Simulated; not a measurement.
**Run report: InBi, single-point calculation**

The run: single-point calculation of InBi (4 atoms in the cell). Method and program: DFT, PBE, plane waves, PAW, no spin polarisation.

The structure derives from an entry of the Crystallography Open Database. Figures and captions count atoms from 1; the log counts them from 0 in places.

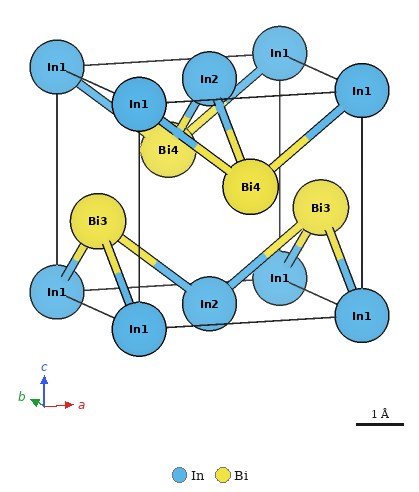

The input geometry (ball-and-stick view of the cell of the calculation, seen slightly off an axis; atoms are numbered from 1 in the order of the input). Near neighbours in the crystal (not all of them lie inside the picture): In has 4 Bi at 3.18 Å; Bi has 4 In at 3.18 Å.

## Input
```yaml
crystal:
  lattice:
    - [5.0561802097, 0.0, 0.0]
    - [0.0, 5.0561802097, 0.0]
    - [0.0, 0.0, 4.8585071129]
  atoms:
    - { symbol: In, position: [0.0, 0.0, 0.0] }
    - { symbol: In, position: [0.5, 0.5, 0.0] }
    - { symbol: Bi, position: [0.0, 0.5, 0.3973478981] }
    - { symbol: Bi, position: [0.5, 0.0, 0.6026521019] }
basis:
  ecutwfc: 420
kpoints:
  mp_grid: { grid: [4, 4, 4] }
  band_path:
    path:
      - [[0.0, 0.0, 0.0], [0.0, 0.5, 0.0], [0.5, 0.5, 0.0], [0.0, 0.0, 0.0], [0.0, 0.0, 0.5], [0.0, 0.5, 0.5], [0.5, 0.5, 0.5], [0.0, 0.0, 0.5]]
      - [[0.0, 0.5, 0.0], [0.0, 0.5, 0.5]]
      - [[0.5, 0.5, 0.0], [0.5, 0.5, 0.5]]
    npoints: 14
hamiltonian:
  xc: pbe
scf:
  occupations: { method: fermi_dirac, width: 0.15 }
  n_extra_bands: 10
output:
  forces: true
  stress: true
  eigenvalues: true
  populations: true
  dos: { projected: true, de: 0.02, nscf_kmesh: { grid: [6, 6, 6] } }
  bader: true
  write_density: true
  write_potential: true
  elf: true
  volumetric_format: npy
```

Launched with:
```bash
dft run input.yaml --threads 1 --pin off --max-ram 2560MiB --backend cpu --events-out ev --progress --plain --runs-dir out
```

## What the program printed
```
scf.n_extra_bands = 10 over 28 filled bands (N_el = 56.0): the run solves 38 bands
Engine: dft, aarch64-unknown-linux-gnu
Pseudopotentials: kind: paw
Pseudopotential: In, paw, valence charge 13, recommended cutoff 420 eV (normal), In.paw
Pseudopotential: Bi, paw, valence charge 15, recommended cutoff 420 eV (normal), Bi.paw
Functional definition: PBE
  parameter kappa = 0.804
  parameter beta = 0.06672455060314922
  exchange = pbe_x(kappa = kappa, mu = beta*pi^2/3)
  correlation = pbe_c(beta = beta)
Crystal: 4 atoms, lattice volume = 124.208 Å³
Basis set: ecut = 420 eV, 2445 PW (Γ), exchange–correlation on 72×72×72 points (8 copies of the dense FFT grid, shifted against one another)
Bands: 38, of which v1, the nominal top of the filled ones, is band 28 counted from 1 (27 counted from 0)
Symmetry: 16 space group operations
Space group: P4/nmm (ITA 129), of the structure as read, at distance tolerance 5.0e-5 Å
k-points: 18 of 64
Non-local potential: In, projectors of the file, l = 0: 2, l = 1: 2, l = 2: 2, l = 3: 2
Non-local potential: Bi, projectors of the file, l = 0: 2, l = 1: 2, l = 2: 2, l = 3: 2
PAW form: soft (Blöchl's): semilocal exchange-correlation on the pseudo side does not see the compensation charge
PAW one-centre angular grid: In, 590 points (default); XC on 64 Gauss nodes
PAW one-centre angular grid: Bi, 590 points (default); XC on 64 Gauss nodes
Initial density: superposition of atomic densities (neutral atoms: chi_scale 0, normalization atom), corrected by the library's trained network
Initial wavefunctions: pseudopotential atomic-orbital guess
Functional: x = pbe(κ = 0.804, μ = 0.2195149727645171), c = pbe(β = 0.06672455060314922)
SCF iter   1: F=—  HF=-35988.907402 eV  |F-HF|=—  |Δ(HF+E_count)|=         —  Δρ=1.16e-3  dr2=2.54e-3  ethr=1.77e-3  ⟨swp⟩=8.8  Hψ=3367  notcnv=0  defer=1
preconditioner: auto → Kerker (q_TF=auto, 2.389 Å⁻¹)  [metal: Δε(μ)=0.031 eV  Ē_g=18.924 eV  σ=0.150 eV  W_gap=0.05  n_scr=26 (ndim 8)  ℏωp=24.9 eV  f_vac=0.000  D(μ)=1.73/eV (n_scr^D=6)]
SCF iter   2: F=—  HF=-35988.906006 eV  |F-HF|=—  |Δ(HF+E_count)|=   1.40e-3  Δρ=7.31e-4  dr2=1.06e-3  ethr=4.53e-6  ⟨swp⟩=2.0  Hψ=1320  notcnv=0  defer=1
SCF iter   3: F=—  HF=-35988.906044 eV  |F-HF|=—  |Δ(HF+E_count)|=   3.81e-5  Δρ=3.17e-4  dr2=2.48e-4  ethr=1.89e-6  ⟨swp⟩=2.4  Hψ=1133  notcnv=0  defer=1
SCF iter   4: F=—  HF=-35988.905986 eV  |F-HF|=—  |Δ(HF+E_count)|=   5.78e-5  Δρ=1.52e-4  dr2=3.26e-5  ethr=4.43e-7  ⟨swp⟩=2.0  Hψ=804  notcnv=0  defer=1
SCF iter   5: F=—  HF=-35988.905993 eV  |F-HF|=—  |Δ(HF+E_count)|=   7.40e-6  Δρ=3.22e-5  dr2=1.72e-6  ethr=5.82e-8  ⟨swp⟩=2.0  Hψ=1171  notcnv=0  defer=1
SCF iter   6: F=—  HF=-35988.905994 eV  |F-HF|=—  |Δ(HF+E_count)|=   9.42e-7  Δρ=1.93e-5  dr2=4.90e-7  ethr=3.07e-9  ⟨swp⟩=2.0  Hψ=811  notcnv=0  defer=1
SCF iter   7: F=-35988.905994 eV  HF=-35988.905994 eV  |F-HF|=3.57e-8  |Δ(HF+E_count)|=   1.30e-7  Δρ=5.43e-6  dr2=4.62e-8  ethr=1.79e-10  ⟨swp⟩=10.8  Hψ=4959  notcnv=0
SCF 1 converged in 7 iterations: F = -35988.905994 eV  dr2 = 4.62e-8
  greatest PAW one-centre occupation: 0.987 electrons in one spin orbital (limit 2), on the Bi atom at site 3 (counted from 0), in its partial waves of l = 2
NSCF: frozen V_eff on 129 k-points
NSCF: frozen V_eff on 40 k-points
SCF converged after 7 iterations
Free energy (F): -35988.905994 eV
Harris-Foulkes:  -35988.905994 eV  (|F-HF|=3.57e-8)
Internal energy: -35988.777746 eV  (E = F + TS)
E sigma→0 (E₀):  -35988.841870 eV
Entropy (-TS):   -0.128248 eV (-32.062 meV/atom)
Fermi energy:    9.648703 eV
--- Per-component energies (eV) ---
  E_band       = -272.833631
  E_kinetic    = 1085.744702
  E_local      = -5258.342646  (includes V_loc(G=0)·N_el)
  E_nonlocal   = 1851.237883
  E_hartree    = 1852.949862
  E_xc         = -733.542270
  E_vxc        = -487.099714  (∫ρ·V_xc dr)
  E_paw        = -29630.758111  (= ΣΔE_a)
  E_vpaw       = -1170.286809  (= ΣTr[D̂ρ^β])
  E_aug_tail   = -0.000815  (compensation charges beyond the density's cutoff)
  E_ewald      = -5156.066351
  E_smearing   = -0.128248  (= −TS)
  E_closure    = -0.000000  (closes the sum)
  Σ components = -35988.905994   (vs F -35988.905994, Δ=0.00e0)
--- Forces (eV/Å), atoms counted from 1 ---
  atom   1  In     0.00000000     0.00000000    -0.00000000
  atom   2  In     0.00000000     0.00000000     0.00000000
  atom   3  Bi     0.00000000     0.00000000    -0.00013542
  atom   4  Bi     0.00000000     0.00000000     0.00013542
  max |Σ_I F_I| component: 0.00e0 eV/Å
--- Stress (GPa, compression-positive) ---
       -0.001241       0.000000       0.000000
        0.000000      -0.001241       0.000000
        0.000000       0.000000      -0.000879
  P = ⅓ Tr σ = -0.0011 GPa (-0.011 kbar)
--- Band table (eV; the first three rows and the last of 18) ---
  k-point 0: bands = ["-12.9854", "-12.9687", "-12.9231", "-12.9191", "-12.9191", "-12.9174", "-12.9174", "-12.9120", "-12.8941", "-12.8836", "-4.7937", "-4.7913", "-4.7223", "-4.7040", "-4.7040", "-4.6438", "-4.6438", "-4.6185", "-4.6050", "-4.5234", "-2.2446", "0.1209", "5.2922", "6.4781", "6.4781", "6.8970", "7.7414", "10.3982", "10.6810", "10.6810", "12.9426", "12.9426", "13.1996", "13.5598", "15.5182", "15.8008", "15.8008", "15.8156"]
  k-point 1: bands = ["-12.9850", "-12.9680", "-12.9233", "-12.9198", "-12.9198", "-12.9173", "-12.9173", "-12.9100", "-12.8919", "-12.8839", "-4.7939", "-4.7882", "-4.7161", "-4.7116", "-4.7116", "-4.6467", "-4.6467", "-4.6134", "-4.6052", "-4.5234", "-1.9977", "-0.0732", "4.1359", "6.9211", "6.9211", "7.1002", "9.2384", "9.9529", "10.0013", "10.0013", "11.6746", "12.5454", "12.5454", "14.4938", "15.6031", "15.8357", "15.8357", "16.1057"]
  k-point 2: bands = ["-12.9845", "-12.9673", "-12.9235", "-12.9203", "-12.9203", "-12.9172", "-12.9172", "-12.9079", "-12.8898", "-12.8843", "-4.7940", "-4.7846", "-4.7192", "-4.7192", "-4.7105", "-4.6497", "-4.6497", "-4.6082", "-4.6054", "-4.5233", "-1.6340", "-0.4095", "3.5026", "7.3646", "7.8583", "7.8583", "8.6600", "8.6600", "8.7449", "10.6847", "12.2891", "13.0577", "13.0577", "13.0819", "14.5347", "14.5347", "16.8623", "17.1522"]
  k-point 17: bands = ["-12.9462", "-12.9462", "-12.9420", "-12.9420", "-12.9229", "-12.9229", "-12.9172", "-12.9172", "-12.8873", "-12.8873", "-4.7856", "-4.7856", "-4.7353", "-4.7353", "-4.6619", "-4.6619", "-4.6366", "-4.6366", "-4.5875", "-4.5875", "-0.5651", "-0.5651", "4.9616", "4.9616", "5.7425", "5.7425", "6.2090", "6.2090", "13.5684", "13.5684", "15.3451", "15.3451", "16.2950", "16.2950", "16.3547", "16.3547", "17.9275", "17.9275"]
--- Löwdin populations: 4 sites ---
  site symbol       q [e]
     0     In     13.0669
     1     In     13.0669
     2     Bi     14.8789
     3     Bi     14.8789
  spilling = 0.001935 (of n_electrons = 56.000000)
--- Bader charges: 4 sites ---
  site symbol  charge [e]  shift [e]
     0     In      0.1875     0.0000
     1     In      0.1875     0.0000
     2     Bi     -0.1875     0.0000
     3     Bi     -0.1875     0.0000
  estimated error of the sums over rays = 3.4e-4 e
```

## File bader_charges.tsv
```
# site	symbol	x_ang	y_ang	z_ang	partial_charge_e	electrons	volume_ang3	relative_density_drop	shared_charge_e	partial_wave_shift_e
# quadrature_error_electrons = 3.4e-4
0	In	0.0000	0.0000	0.0000	0.18753	48.81247	27.27	-	0.18753	0.00000
1	In	2.5281	2.5281	0.0000	0.18751	48.81249	27.27	-	0.18751	0.00000
2	Bi	0.0000	2.5281	1.9305	-0.18753	83.18753	34.83	-	-0.18753	0.00000
3	Bi	2.5281	0.0000	2.9280	-0.18752	83.18752	34.83	-	-0.18752	0.00000
```

## Key numbers

```tsv
quantity	value
outcome	converged
space group (tolerance 0.01 Å)	P4/nmm (129)
electrons treated	56
free energy	−35988.9060 eV
Fermi energy	9.649 eV
gap on the k-point mesh	none (metallic)
pressure	0.00 GPa
largest force (length of the vector)	under 0.001 eV/Å
hardware	1 thread of Arm Neoverse V2, 24 GiB of memory available, shared host
wall time	40 s
peak memory	0.54 GiB
```

## Notes

These settings are looser than, or depart from, a standard set-up, so the numbers are not reference values for this system. Results for this metal are sensitive to the k-point mesh. Spin–orbit coupling is left out, which matters for Bi.
